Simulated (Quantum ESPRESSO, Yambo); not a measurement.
# ZnSe (Stilleite): Bethe-Salpeter spectra with Yambo, part 2 of 3

Wanted: excitons and ε₂ of ZnSe (Stilleite), with cost.

Quantum ESPRESSO 7.5 and Yambo 5.3.0; PBE and many-body steps on it, plane waves. Known limits of the many-body steps: not at the basis limit; no spin-orbit coupling in some runs; coarse k mesh; bindings not settled in the k mesh.

So far. Step 4 (Screening and self-energy, 4×4×4 mesh, 125 bands …): The gap on the mesh goes from 1.29 eV to 2.04 eV, a correction of +0.75 eV. Step 5 (Empty states on the mesh, 4×4×4 mesh, 64 bands): On this mesh the gap is 1.167 eV.

**7. Excitons**

Optical absorption needs the electron-hole interaction, solved here in a basis of vertical transitions on the mesh.

This step: Bethe-Salpeter equation on PBE with a scissors shift with spin-orbit coupling, plane waves, norm-conserving pseudopotentials.

bse3.in

```
optics
bss
bse
em1s
dipoles
rim_cut
RandQpts= 1000000
RandGvec= 1 RL
Chimod= "HARTREE"
BSKmod= "SEX"
BSEmod= "resonant"
BSSmod= "d"
BSENGexx= 20 Ry
BSENGBlk= 4 Ry
% BSEQptR
 1 | 1 |
%
% BSEBands
 39 | 46 |
%
% BEnRange
 0 | 4 | eV
%
% BDmRange
 0.1 | 0.1 | eV
%
BEnSteps= 81
% BLongDir
 1 | 0 | 0 |
%
% BndsRnXs
 27 | 64 |
%
NGsBlkXs= 4 Ry
% LongDrXs
 1 | 1 | 1 |
%
% KfnQP_E
 0.749 | 1.0 | 1.0 |
%
WRbsWF
FFTGvecs= 47 Ry
```

Command:

```sh
$ OMP_NUM_THREADS=2 mpirun -n 4 yambo -F bse3.in -J bse3 -C bse3 > bse3.log
```

Output:

```text
 Yambo, version 5.3.0

 [02] CORE Variables Setup
 =========================

  [... cell, symmetries and grids as in the set-up ...]

  [02.05] Energies & Occupations
  ==============================

  [X] === General ===
  [X] Electronic Temperature                        :  0.000000  0.000000 [eV K]
  [X] Bosonic    Temperature                        :  0.000000  0.000000 [eV K]
  [X] Finite Temperature mode                       : no
  [X] El. density                                   :  0.96675E+24 [cm-3]
  [X] Fermi Level                                   :  8.910224 [eV]

  [X] === Gaps and Widths ===
  [X] Conduction Band Min                           :  1.166889 [eV]
  [X] Valence Band Max                              :  0.000000 [eV]
  [X] Filled Bands                                  :   44
  [X] Empty Bands                                   :   45   64
  [X] Direct Gap                                    :  1.166889 [eV]
  [X] Direct Gap localized at k                     :  1
  [X] Indirect Gap                                  :  1.166889 [eV]
  [X] Indirect Gap between kpts                     :  1  1
  [X] Last valence band width                       :  2.753968 [eV]
  [X] 1st conduction band width                     :  4.094379 [eV]

 [03] Transferred momenta grid and indexing
 ==========================================

 [BZ sampling] Q-grid is User defined and/or read from the database

 IBZ Q-points                                      :   8
 BZ  Q-points                                      :   64

 K/Q-points units:
 rlu = crystal or reduced units; cc = cartesian coordinates; iku = interal k-units

 Q [1]          [rlu]:  0.000000  0.000000  0.000000
 Q [2]          [rlu]:  0.33641E-17  0.33641E-17  0.25000
 Q [3]          [rlu]: -0.67283E-17 -0.67283E-17 -0.50000
 Q [4]          [rlu]: -0.60307E-17  0.25000      0.25000
 Q [5]          [rlu]: -0.10514E-16  0.25000      0.50000
 Q [6]          [rlu]: -0.67283E-17  0.25000     -0.25000
 Q [7]          [rlu]:  0.12061E-16 -0.50000     -0.50000
 Q [8]          [rlu]:  0.250000 -0.500000 -0.250000

  [03.01] X + BSE indexes
  =======================

   [03.01.01] Sigma indexes
   ========================

 [04] Coloumb potential Random Integration (RIM)
 ===============================================

  [04.01] RIM initialization
  ==========================

  * Diagonal components only detected *

  8 x (sBL volume)        :  0.100952 [a.u.]
  sBZ random points       :  1000000
  Points outside the sBZ  :   7968281
  RL volume               :  0.807617 [a.u.]
  Integrated volume       :  0.810832 [a.u.]

  [04.02] RIM integrals
  =====================

  Gamma point sphere radius             :  0.084461 [a.u.]
  Points outside the sphere             :   800476
  [Int_sBZ(q=0) 1/q^2]*(Vol_sBZ)^(-1/3) =:  7.776341
                                 should be <:  7.795600

  Summary of Coulomb integrals for non-metallic bands |Q|[au] RIM/Bare

  Q [1] 0.100000E-4 0.997530 * Q [2] 0.254029 1.068455
  Q [4] 0.293327 1.068048 * Q [6] 0.414827 1.030576
  Q [5] 0.486428 1.023062 * Q [3] 0.508057 1.020719
  Q [7] 0.586654 1.016898 * Q [8] 0.655899 1.013831

 [05] External/Internal QP corrections
 =====================================

 [QP_apply] Action to be applied: USER defined scissor

  [05.01]  QP corrections report
  ==============================

  [K+QP] === General ===
  [K+QP] Electronic Temperature                     :  0.000000  0.000000 [eV K]
  [K+QP] Bosonic    Temperature                     :  0.000000  0.000000 [eV K]
  [K+QP] Finite Temperature mode                    : no
  [K+QP] El. density                                :  0.96675E+24 [cm-3]
  [K+QP] Fermi Level                                :  0.000000 [eV]

  [K+QP] === Gaps and Widths ===
  [K+QP] Conduction Band Min                        :  1.915889 [eV]
  [K+QP] Valence Band Max                           :  0.000000 [eV]
  [K+QP] Filled Bands                               :   44
  [K+QP] Empty Bands                                :   45   64
  [K+QP] Direct Gap                                 :  1.915889 [eV]
  [K+QP] Direct Gap localized at k                  :  1
  [K+QP] Indirect Gap                               :  1.915889 [eV]
  [K+QP] Indirect Gap between kpts                  :  1  1
  [K+QP] Last valence band width                    :  2.753968 [eV]
  [K+QP] 1st conduction band width                  :  4.094379 [eV]

  [coarse-grid] Minimum Bare Gap        [ev]:  1.166889
  [coarse-grid] Minimum Gap Correction  [ev]:  0.749000

  Eqp @ K [1]
  -207.2640 -207.2640 -150.7374 -150.7374 -144.8659 -144.8659 -144.8659 -144.8659
  -125.3348 -125.3348  -81.5722  -81.5722  -78.5074  -78.5074  -78.5074  -78.5074
  -47.51288 -47.51288 -47.51288 -47.51288 -46.62092 -46.62092 -46.61838 -46.61838
  -46.61838 -46.61838 -13.38162 -13.38162  -6.78254  -6.78254  -6.78254  -6.78254
  -6.561452 -6.561451 -6.245564 -6.245563 -6.245562 -6.245562 -0.381702 -0.381702
  -0.604555E-5 -0.602134E-5 -0.599622E-5   0.00000      1.91589      1.91589      6.33642      6.33642
[...]
Eqp @ K [2]
[...]
Eqp @ K [3]
[...]
Eqp @ K [4]
[...]
Eqp @ K [5]
[...]
[... 2 further k-points ...]
  Eqp @ K [8]
[...]
-2.998326 -2.822642 -2.770180 -2.753968  6.010268  6.108554  6.190832  6.262433
    7.55670   7.63239   8.32846   8.35327  12.23939  12.43766  14.41298  14.48269
   14.65576  14.76667  15.30522  15.34702  18.34540  18.37371  19.99262  20.06069

 [06] Dipoles
 ============

  [06.01] Setup: observables and procedures
  =========================================

  [WARNING] [x,Vnl] slows the Dipoles computation. To neglect it rename the ns.kb_pp file

  [WARNING] [r,Vnl^pseudo] included in position and velocity dipoles.

  [WARNING] In case H contains other non local terms, these are neglected

 [07] Static Dielectric Matrix
 =============================

 [WR./bse3//ndb.em1s]------------------------------------------------------------
  Brillouin Zone Q/K grids (IBZ/BZ)                :    8   64    8   64
  RL vectors                                       :  1759 [WF]
  Coulomb cutoff potential                         : none
  Electronic Temperature                           :  0.000000 [K]
  Bosonic    Temperature                           :  0.000000 [K]
  Static diel. fun.  energies                      : Perdew, Burke & Ernzerhof(X)+Perdew, Burke & Ernzerhof(C)
  wavefunctions                                    : Perdew, Burke & Ernzerhof(X)+Perdew, Burke & Ernzerhof(C)
  Global Gauge                                     : length
  X matrix size                                    :   59
  X band range                                     :   27   64
  X e/h energy range                               : -1.000000 -1.000000 [eV]
  X Time ordering                                  : T
  X Hxc Kernel                                     : HARTREE
  X Drude frequency                                :  0.000000  0.000000
  X poles                                          :  100.0000 [o/o]
  RL vectors in the sum                            :  1759
  [r,Vnl] included                                 : yes
  Field direction                                  :  0.577350E-5  0.577350E-5  0.577350E-5
  BZ energy Double Grid                            : no
  BZ energy DbGd points                            : 0
  BZ Q point size factor                           : -1.000000
  X Optical Averaged directions                    : none

 [08] Bethe Salpeter Equation driver
 ===================================

  [08.01] Bethe Salpeter Equation @q1
  ===================================

   [08.01.01] Transition pre-analysis @q1
   ======================================

   [08.01.02] Transition Groups build-up @q1
   =========================================

   [BSK] Transition groups (total):  16
   [BSK] Size (resonant):   768
   [BSK]         (total):   768
   [BSK] N. of matrices :  1

   [08.01.03] Loading Dipoles @q1
   ==============================

   [08.01.04] Independent Particles properties @q1
   ===============================================

   ==========================================================

   [BSE] Exchange components :   531
   [BSE] Correlation components :   59  259

    [08.01.05.01] Screened interaction header I/O
    =============================================

    [08.01.05.02] Main kernel loop
    ==============================

    [08.01.05.03] Wave-Function Phases
    ==================================

    [BSE] WF phases found       :  19.40104 [o/o]

   [08.01.06] BSE solver(s) @q1
   ============================

   [08.01.07] Diago Solver @q1
   ===========================

 [11] Game Over & Game summary
```

Numbers from this step:

- transitions in the window: 768
- direct gap of the transition levels: 1.916 eV
- lowest state: 1.722 eV
- first strong exciton (over a fiftieth of the strongest listed): 1.734 eV
- binding of the lowest state below the direct gap: 0.1944 eV
- Coulomb term of one mesh cell: 0.2077 eV

The binding is 0.94 times the screened Coulomb term of one mesh cell (0.21 eV), so it is not shown settled.

The lowest state lies at 1.722 eV, 0.194 eV under the direct gap.

Lines within 3 meV are set at the lowest of them, and the highest group, which the list may cut short, is left out; lines within 3 meV are set at the lowest of them, and the highest group, which the list may cut short, is left out. Lines of the exciton spectrum (strongest = 100):

| position (eV) | lines merged | strength, relative |
| --- | --- | --- |
| 1.722 | 5 | 0.0 |
| 1.734 | 3 | 100 |
| 2.102 | 1 | 0.0 |
| 2.108 | 3 | 32 |
| 3.519 | 5 | 0.0 |
| 3.551 | 3 | 79 |

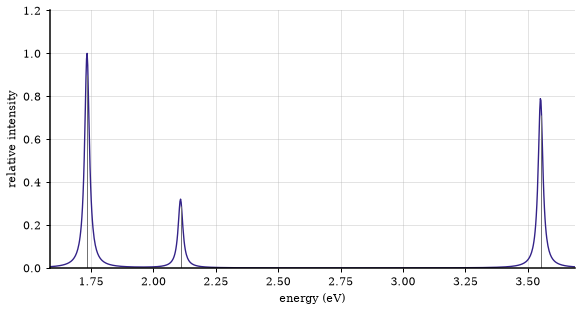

The exciton spectrum, broadened with Lorentzians of width 0.023 eV; bars mark the lines.

The ε₂ has structure finer than the step of the table below, so its rows give means over 0.25 eV, whole bins alone (the curve runs from 0 to 4 eV). Peaks (eV: height): BSE 1.750: 35.2, 2.100: 13.9, 3.550: 33.3, 3.750: 31.2; no electron-hole interaction 1.900: 30.1, 3.850: 24.0.

Field along x; broadening 0.1 eV; transition window only. Limits: finite bands, cutoff and mesh; coarse k mesh; exciton not shown settled in the k mesh. The ε₂ by photon energy; means over each step:

| photon energy (eV) | BSE | no electron-hole interaction |
| --- | --- | --- |
| 0.25 | 0.262 | 0.187 |
| 0.50 | 0.355 | 0.242 |
| 0.75 | 0.520 | 0.333 |
| 1.00 | 0.863 | 0.498 |
| 1.25 | 1.83 | 0.869 |
| 1.50 | 7.38 | 2.07 |
| 1.75 | 25.6 | 11.0 |
| 2.00 | 11.5 | 19.0 |
| 2.25 | 6.44 | 8.44 |
| 2.50 | 1.87 | 3.26 |
| 2.75 | 1.42 | 1.25 |
| 3.00 | 1.90 | 1.04 |
| 3.25 | 4.77 | 1.34 |
| 3.50 | 23.1 | 2.80 |
| 3.75 | 26.9 | 13.3 |

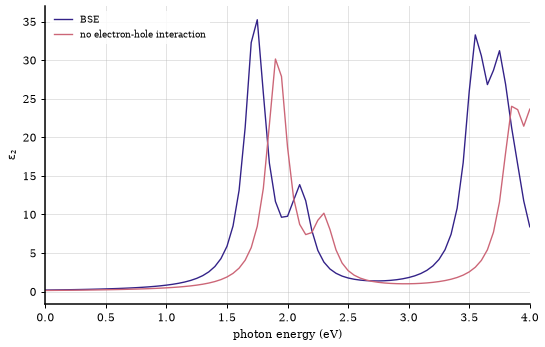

ε₂, plotted against photon energy.

**8. Empty states on the mesh, 6×6×6 mesh, 64 bands**

This step: Quantum ESPRESSO 7.5; DFT, PBE with spin-orbit coupling, plane waves, norm-conserving pseudopotentials.

pw.in

```
&control
  calculation = 'nscf'
  prefix = 'x'
  outdir = 'o'
  pseudo_dir = 'pseudo'
/
&system
  ibrav = 0
  nat = 2
  ntyp = 2
  ecutwfc = 104.0
  nbnd = 64
  force_symmorphic = .true.
  noncolin = .true.
  lspinorb = .true.
/
&electrons
  conv_thr = 1e-9
  electron_maxstep = 80
  diago_full_acc = .true.
  diago_thr_init = 5e-6
/
ATOMIC_SPECIES
  Zn 65.38 Zn.upf
  Se 78.971 Se.upf
CELL_PARAMETERS angstrom
  -0.0000000000 2.8338000000 2.8338000000
  2.8338000000 -0.0000000000 2.8338000000
  2.8338000000 2.8338000000 0.0000000000
ATOMIC_POSITIONS crystal
  Zn 0.0000000000 0.0000000000 0.0000000000
  Se 0.2500000000 0.2500000000 0.2500000000
K_POINTS automatic
  6 6 6 0 0 0
```

Command:

```sh
$ OMP_NUM_THREADS=1 mpirun -n 8 pw.x -nk 4 -in pw.in > pw.out
```

Output:

```text
[banner, memory and clock lines left out]
Program PWSCF v.7.5 starts

     Atomic positions and unit cell read from directory:
     o/x.save/

     Message from routine setup:
     using ibrav=0 with symmetry is DISCOURAGED, use correct ibrav instead

     bravais-lattice index     =            0
     lattice parameter (alat)  =       7.5733  a.u.
     unit-cell volume          =     307.1384 (a.u.)^3
     number of atoms/cell      =            2
     number of atomic types    =            2
     number of electrons       =        44.00
[...]
k = 0.2357 0.2357-0.2357 (  5504 PWs)   bands (ev):

  -198.3538-198.3538-141.8272-141.8272-135.9557-135.9557-135.9557-135.9557
  -116.4246-116.4246 -72.6620 -72.6620 -69.5972 -69.5972 -69.5972 -69.5972
[...]
15.3079  15.3099  16.3610  16.3610  19.2161  19.2161  19.8342  19.8342
    19.8688  19.8769  24.2624  24.2624  26.4280  26.4280  26.5029  26.5055

          k =-0.3536-0.3536 0.3536 (  5480 PWs)   bands (ev):

     [... further k-points ...]

     highest occupied, lowest unoccupied level (ev):     8.9102   10.0771

     XML data file, pseudopotentials, collected wavefunctions
```

Wall time 8.4 s (8 MPI ranks); peak memory 0.66 GiB.

This step gave:

```yaml
gap: 1.167 eV
k_of_the_valence_top: 0, 0, 0
k_of_the_conduction_bottom: 0, 0, 0
least_direct_gap: 1.167 eV
k_points_computed: 16
lowest_point_of_the_top_converged_band_above_the_valence_top: 12.95 eV
```

On this mesh the gap is 1.167 eV.

**9. Conversion and set-up**

This step: Yambo 5.3.0; conversion and set-up on PBE with spin-orbit coupling, plane waves, norm-conserving pseudopotentials.

Command:

```sh
$ (cd o/x.save; p2y > p2y.log; mv SAVE ../..); yambo > setup.log
```

Output:

```text
 Yambo, version 5.3.0

 [02] CORE Variables Setup
 =========================

  [02.01] Unit cells
  ==================

  Cell kind             :  FCC
  Atoms in the cell     :  Zn  Se
  number of Zn atoms    :  1
  number of Se atoms    :  1

  List of atomic masses
  Mass of Zn    :  65.38000
  Mass of Se    :  78.97100

  List of atomic coordinates    : [cc]
  Zn1       :  0.000000  0.000000  0.000000  order 1
  Se1       :  2.677553  2.677553  2.677553  order 2

  Alat factors          :  5.355106  5.355106  5.355106 [a.u.]
  Direct lattice volume :  307.1384 [a.u.]
[...]
Q [ 1]         [rlu]:  0.000000  0.000000  0.000000
 Q [ 2]         [rlu]:  0.34523E-17  0.34523E-17  0.16667
 Q [ 3]         [rlu]:  0.69045E-17  0.69045E-17  0.33333
[...]
Q [ 8]         [rlu]: -0.67283E-17  0.16667     -0.33333
 Q [ 9]         [rlu]: -0.28048E-17  0.16667     -0.16667
 Q [10]         [rlu]: -0.80409E-17  0.33333      0.33333
     [... 4 further rows ...]
 Q [15]         [rlu]:  0.166667  0.333333 -0.333333
 Q [16]         [rlu]:  0.166667 -0.500000 -0.333333

  [03.01] X indexes
  =================

   [03.01.01] Sigma indexes
   ========================

 [06] Game Over & Game summary
```

(Continued in part 3 of 3.)

[Paths, hosts, dates, memory and timing lines, banners, echoed tables and standing remarks are left out of the program output.]

[Logs are printed without paths, hosts, clocks, repeated set-up lines and the standing remarks that a program may print on its own settings, such as how far it seeks lower states.]

[Runs of the session that timed out or met a known fault of the program may be left out.]

[Hosts, paths, dates, database ids (printed as entryN), source tags and the programs' standing remarks are cut or masked in the printed files.]
